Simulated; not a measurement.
# Cr3As: a changed input and its effect

System: Cr3As (I4/mmm, 4 atoms in the cell).
Method of run A: Kohn-Sham DFT of a periodic cell, PBEsol, all-electron LAPW, scalar-relativistic, spin-polarised.

The structure derives from a Materials Project entry. Text and figures count atoms from 1; the logs count them from 0 in places.

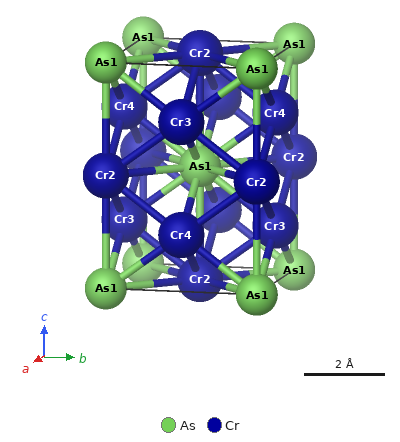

The structure as given in the input (ball-and-stick view of the cell 2 times as large as that of the calculation, set on its symmetry axes, seen slightly off an axis; atoms are numbered from 1 in the order of the input). An atom can appear more than once, as a periodic image.

### The input, run A
```yaml
crystal:
  lattice:
    - [0.0, 2.7717888, 2.88728]
    - [2.7717888, 0.0, 2.88728]
    - [2.7717888, 2.7717888, 0.0]
  atoms:
    - { symbol: As, position: [0.0, 0.0, 0.0] }
    - { symbol: Cr, position: [0.5, 0.5, 0.5], spin: 3.0 }
    - { symbol: Cr, position: [0.75, 0.75, 0.75], spin: 3.0 }
    - { symbol: Cr, position: [0.25, 0.25, 0.25], spin: 3.0 }
kpoints:
  mp_grid: { grid: [8, 8, 8] }
scf:
  occupations: { method: fermi_dirac, width: 0.05 }
hamiltonian:
  xc: pbesol
  pseudopotentials: { kind: all_electron, lapw: { basis_error: 0.002 } }
magnetization:
  spin_polarized: true
output:
  forces: true
  stress: true
  eigenvalues: true
```

Command:
```bash
dft run input.yaml --threads 4 --pin off --max-ram 12288MiB --backend cpu --events-out ev --progress --plain --runs-dir out
```

Hardware: 4 threads of Intel Xeon @ 2.50GHz (Skylake/Cascade Lake), 32 GiB of memory available, shared host.

### Output, shortened to warnings, some set-up lines, iterations and results (run A)
```
WARN: the starting moments were not kept: 2 of 3 ended reversed and 1 kept their direction, counting a site from 0.1 of the cell's largest site moment. The largest reversed, site 3 (counted from 0, in the order of the report's site_moments_mub), started with +3.0 μB and closes at -3.9e-1 μB in its sphere. The net magnetisation is 1.7e-1 μB in size, at most 0.1 of the 9 μB that the starting …
Basis set: ecut = 292.3681645281589 eV, 533 PW (Γ), exchange–correlation at level 2
Symmetry: 16 space group operations
k-points: 59 of 512
Initial density: superposition of atomic densities (chi_scale 0.1, normalization cell, long waves kept (reshape's long-wave potential 0.00 eV rms))
[...]
SCF iter   1: F=—  HF=-147181.945468 eV  |F-HF|=—  |Δ(HF+E_count)|=         —  Δρ=1.09e-1 (↑1.09e-1 ↓8.76e-2)  dr2=6.21e-1  dr2_m=3.71e0  M=2.010 μB ∫|m|=2.098 μB  β_m=0.30  …
SCF iter   2: F=—  HF=-147181.770985 eV  |F-HF|=—  |Δ(HF+E_count)|=   1.74e-1  Δρ=7.33e-2 (↑7.33e-2 ↓6.48e-2)  dr2=1.72e-1  dr2_m=1.87e0  M=1.932 μB ∫|m|=2.016 μB  β_m=0.58  …
SCF iter   3: F=—  HF=-147182.575340 eV  |F-HF|=—  |Δ(HF+E_count)|=   8.04e-1  Δρ=3.23e-2 (↑3.23e-2 ↓1.88e-2)  dr2=2.99e-1  dr2_m=2.08e-1  M=0.978 μB ∫|m|=1.024 μB  β_m=0.53  …
SCF iter   4: F=—  HF=-147182.192157 eV  |F-HF|=—  |Δ(HF+E_count)|=   3.83e-1  Δρ=6.00e-3 (↑6.00e-3 ↓4.01e-3)  dr2=9.07e-3  dr2_m=8.56e-3  M=0.799 μB ∫|m|=0.832 μB  β_m=0.76  …
SCF iter   5: F=—  HF=-147182.193688 eV  |F-HF|=—  |Δ(HF+E_count)|=         —  Δρ=3.71e-3 (↑3.62e-3 ↓3.71e-3)  dr2=7.37e-3  dr2_m=4.28e-3  M=0.618 μB ∫|m|=0.640 μB  β_m=0.88  …
[... 9 lines ...]
SCF iter  15: F=—  HF=-147182.201274 eV  |F-HF|=—  |Δ(HF+E_count)|=   1.49e-7  Δρ=3.96e-5 (↑3.96e-5 ↓3.79e-5)  dr2=1.19e-6  dr2_m=4.59e-7  M=-0.176 μB ∫|m|=1.458 μB  β_m=0.68 …
SCF iter  16: F=—  HF=-147182.201274 eV  |F-HF|=—  |Δ(HF+E_count)|=   1.87e-8  Δρ=1.14e-5 (↑1.14e-5 ↓9.92e-6)  dr2=1.00e-7  dr2_m=3.43e-8  M=-0.174 μB ∫|m|=1.453 μB  β_m=0.76 …
SCF iter  17: F=—  HF=-147182.201274 eV  |F-HF|=—  |Δ(HF+E_count)|=   6.69e-9  Δρ=1.83e-6 (↑1.83e-6 ↓1.07e-6)  dr2=4.22e-9  dr2_m=3.78e-10  M=-0.174 μB ∫|m|=1.452 μB  …
SCF iter  18: F=-147182.201274 eV  HF=-147182.201274 eV  |F-HF|=3.87e-9  |Δ(HF+E_count)|=   1.46e-9  Δρ=9.85e-7 (↑9.85e-7 ↓7.55e-7)  dr2=2.09e-9  dr2_m=1.15e-11  M=-0.174 μB …
SCF 1 converged in 18 iterations: F = -147182.201274 eV  dr2 = 2.09e-9
WARN: the starting moments were not kept: 2 of 3 ended reversed and 1 kept their direction, counting a site from 0.1 of the cell's largest site moment. The largest reversed, site 3 (counted from 0, in the order of the report's site_moments_mub), started with +3.0 μB and closes at -3.9e-1 μB in its …
SCF converged after 18 iterations
Magnetization: -0.1740 μB (32.4130 up, 32.5870 down)
Absolute magnetization: 1.4518 μB (∫|ρ↑−ρ↓|)
Spin contamination: 0.3108 ħ² per cell (⟨S²⟩ above its minimum at these occupations)
Per-site moments (μB) at R_I (Å): [(0.0038787199434207054, 1.2171177889700042), (0.6030718964597419, 1.2171177889700042), (-0.38513752279624924, 1.2171177889700042), (-0.38513752279624924, 1.2171177889700042)]
Free energy (F): -147182.201274 eV
Harris-Foulkes:  -147182.201274 eV  (|F-HF|=3.87e-9)
Internal energy: -147182.158305 eV  (E = F + TS)
E sigma→0 (E₀):  -147182.179790 eV
Entropy (-TS):   -0.042968 eV (-10.742 meV/atom)
Fermi energy:    22.135959 eV
--- Per-component energies (eV) ---
  E_band       = -1362.303161
  E_kinetic    = 149545.087423
  E_xc         = -6144.313395
  E_electrostatic = -290582.932333  (all electrons and nuclei)
  E_smearing   = -0.042968  (= −TS)
  E_closure    = 0.000000  (closes the sum)
  E_atoms      = -147146.695340  (free atoms, spherical and without spin; not in F)
  Σ components = -147182.201274   (vs F -147182.201274, Δ=0.00e0)
  Basis errors (estimates in eV, not in F): energy 4.8e-4 per atom: plane waves 4.0e-4 (2.1e-4 summed), levels above the bands 4.9e-91, relativity 2.0e-8, radial functions 8.3e-5, core shells 1.6e-7; eigenvalues (radial functions only) 3.1e-6; not estimated: angular momenta, meshes, grids; target …
--- Forces (eV/Å), atoms counted from 1 ---
  atom   1  As     0.00000000     0.00000000     0.00000000
  atom   2  Cr    -0.00000000    -0.00000000    -0.00000000
[...]
```

The input of run B differs as follows (lines with − go, lines with + come):
```diff
-    - [0.0, 2.7717888, 2.88728]
-    - [2.7717888, 0.0, 2.88728]
-    - [2.7717888, 2.7717888, 0.0]
+    - [0.0, 2.88728, 2.88728]
+    - [2.88728, 0.0, 2.88728]
+    - [2.88728, 2.88728, 0.0]
```

Predict how the results change.

With the same functional and potentials, run B lies 23.8 meV per atom lower. The net moment of the cell goes from −0.17 to −0.62 μB. The pressure goes from 13.34 to −3.72 GPa. The volume per atom goes from 11.09 to 12.03 Å³. The SCF takes 22 iterations against 18. The irreducible k-points go from 59 to 29. The plane waves at Γ go from 533 to 531. On the same kind of shared host run B took about 0.59 times as long.

### Output, shortened to warnings, some set-up lines, iterations and results (run B)
```
WARN: the starting moments were not kept: 2 of 3 ended reversed and 1 kept their direction, counting a site from 0.1 μB. The largest reversed, site 3 (counted from 0, in the order of the report's site_moments_mub), started with +3.0 μB and closes at -1.0e0 μB in its sphere. The net magnetisation is 6.1e-1 μB in size, at most 0.1 of the 9 μB that the starting moments add up to as vectors. The SCF …
Basis set: ecut = 276.21077844263107 eV, 531 PW (Γ), exchange–correlation at level 2
Symmetry: 48 space group operations
k-points: 29 of 512
Initial density: superposition of atomic densities (chi_scale 0.1, normalization cell, long waves kept (reshape's long-wave potential 0.00 eV rms))
[...]
SCF iter   1: F=—  HF=-147181.792073 eV  |F-HF|=—  |Δ(HF+E_count)|=         —  Δρ=9.72e-2 (↑9.72e-2 ↓7.64e-2)  dr2=6.35e-1  dr2_m=3.11e0  M=2.367 μB ∫|m|=2.440 μB  β_m=0.30  …
SCF iter   2: F=—  HF=-147181.722231 eV  |F-HF|=—  |Δ(HF+E_count)|=   6.98e-2  Δρ=6.28e-2 (↑6.28e-2 ↓5.62e-2)  dr2=1.65e-1  dr2_m=1.50e0  M=2.388 μB ∫|m|=2.466 μB  β_m=0.54  …
SCF iter   3: F=—  HF=-147182.487729 eV  |F-HF|=—  |Δ(HF+E_count)|=   7.65e-1  Δρ=3.47e-2 (↑3.47e-2 ↓2.12e-2)  dr2=3.06e-1  dr2_m=2.91e-1  M=1.354 μB ∫|m|=1.405 μB  β_m=0.51  …
SCF iter   4: F=—  HF=-147182.228970 eV  |F-HF|=—  |Δ(HF+E_count)|=   2.59e-1  Δρ=5.95e-3 (↑5.95e-3 ↓4.43e-3)  dr2=1.46e-2  dr2_m=9.54e-3  M=1.155 μB ∫|m|=1.206 μB  β_m=0.76  …
SCF iter   5: F=—  HF=-147182.235017 eV  |F-HF|=—  |Δ(HF+E_count)|=         —  Δρ=3.70e-3 (↑3.70e-3 ↓2.49e-3)  dr2=6.05e-3  dr2_m=3.43e-3  M=0.998 μB ∫|m|=1.023 μB  β_m=0.88  …
[... 13 lines ...]
SCF iter  19: F=—  HF=-147182.296531 eV  |F-HF|=—  |Δ(HF+E_count)|=   6.90e-7  Δρ=3.32e-5 (↑2.06e-5 ↓3.32e-5)  dr2=4.07e-7  dr2_m=2.84e-7  M=-0.618 μB ∫|m|=3.632 μB  β_m=0.76 …
SCF iter  20: F=—  HF=-147182.296531 eV  |F-HF|=—  |Δ(HF+E_count)|=   5.65e-8  Δρ=2.10e-5 (↑2.10e-5 ↓1.54e-5)  dr2=6.31e-8  dr2_m=1.40e-7  M=-0.615 μB ∫|m|=3.627 μB  β_m=0.77 …
SCF iter  21: F=—  HF=-147182.296531 eV  |F-HF|=—  |Δ(HF+E_count)|=   2.72e-8  Δρ=3.78e-6 (↑3.78e-6 ↓2.91e-6)  dr2=2.94e-8  dr2_m=1.70e-9  M=-0.616 μB ∫|m|=3.629 μB  β_m=0.63 …
SCF iter  22: F=-147182.296531 eV  HF=-147182.296531 eV  |F-HF|=2.16e-8  |Δ(HF+E_count)|=   4.09e-8  Δρ=2.25e-6 (↑2.25e-6 ↓1.28e-6)  dr2=7.18e-9  dr2_m=4.54e-10  M=-0.617 μB …
SCF 1 converged in 22 iterations: F = -147182.296531 eV  dr2 = 7.18e-9
at 2 of the mixer's solves, the last at iteration 9, it left a direction of its history that read negative out of its fit and stepped the other way along it
WARN: the starting moments were not kept: 2 of 3 ended reversed and 1 kept their direction, counting a site from 0.1 μB. The largest reversed, site 3 (counted from 0, in the order of the report's site_moments_mub), started with +3.0 μB and closes at -1.0e0 μB in its sphere. The net magnetisation is …
SCF converged after 22 iterations
Magnetization: -0.6167 μB (32.1917 up, 32.8083 down)
Absolute magnetization: 3.6297 μB (∫|ρ↑−ρ↓|)
Spin contamination: 0.9942 ħ² per cell (⟨S²⟩ above its minimum at these occupations)
Per-site moments (μB) at R_I (Å): [(0.021611796533710148, 1.2502288952895015), (1.414199036274244, 1.2502288952895015), (-1.0137428012500784, 1.2502288952895015), (-1.0137428012500784, 1.2502288952895015)]
Free energy (F): -147182.296531 eV
Harris-Foulkes:  -147182.296531 eV  (|F-HF|=2.16e-8)
Internal energy: -147182.254466 eV  (E = F + TS)
E sigma→0 (E₀):  -147182.275498 eV
Entropy (-TS):   -0.042065 eV (-10.516 meV/atom)
Fermi energy:    20.174141 eV
--- Per-component energies (eV) ---
  E_band       = -1479.571162
  E_kinetic    = 149531.145493
  E_xc         = -6140.931112
  E_electrostatic = -290572.468847  (all electrons and nuclei)
  E_smearing   = -0.042065  (= −TS)
  E_closure    = 0.000000  (closes the sum)
  E_atoms      = -147146.695340  (free atoms, spherical and without spin; not in F)
  Σ components = -147182.296531   (vs F -147182.296531, Δ=0.00e0)
  Basis errors (estimates in eV, not in F): energy 4.6e-4 per atom: plane waves 3.9e-4 (2.1e-4 summed), levels above the bands 2.8e-84, relativity 1.5e-8, radial functions 6.8e-5, core shells 7.2e-8; eigenvalues (radial functions only) 2.9e-6; not estimated: angular momenta, meshes, grids; target …
--- Forces (eV/Å), atoms counted from 1 ---
[...]
```

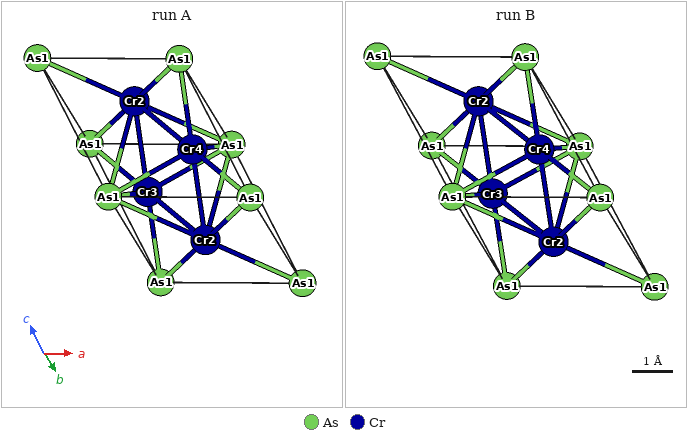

The two input geometries at one scale (ball-and-stick view of the reduced cell, seen at an oblique angle). No atom moves by more than 0.005 Å relative to the cell. Cell: a = b 3.920 → 4.083 Å (+4.2 %), c 4.002 → 4.083 Å (+2.0 %), α 119.3° → 120.0°, β 119.3° → 120.0°. Volume +8.5 %. Among the contacts that change: As1–Cr2 2.772 → 2.887 Å, As1–Cr3 2.434 → 2.500 Å, Cr2–Cr3 2.434 → 2.500 Å.

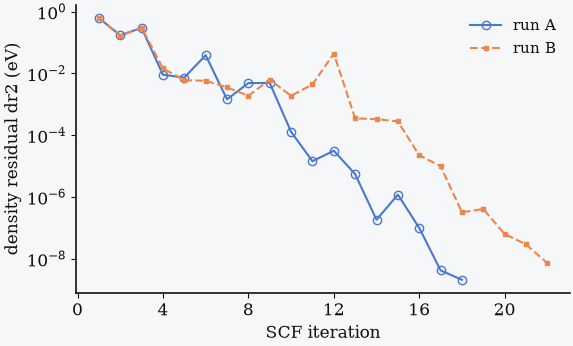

Convergence of the two runs: density residual dr2 against the SCF iteration. Run A takes 18 iterations in all, and run B takes 22.

### The two runs side by side

```csv
quantity,run A,run B
outcome,converged,converged
free energy per atom (eV),−36795.5503,−36795.5741
"energy per atom, smearing taken to zero (eV)",−36795.5449,−36795.5689
gap on the mesh (eV),0.00,0.00
net moment of the cell (μB),−0.17,−0.62
absolute moment of the cell (μB),1.45,3.63
pressure (GPa),13.34,−3.72
volume per atom (Å³),11.09,12.03
largest force (eV/Å),0.000,0.000
SCF iterations,18,22
irreducible k-points,59,29
plane waves at Γ,533,531
wall time (shared host),55 s,33 s
```

For both runs: Warnings: some starting moments were not kept. For run A: The cell is under a pressure of 13.3 GPa at this level, so it is not at its equilibrium volume.
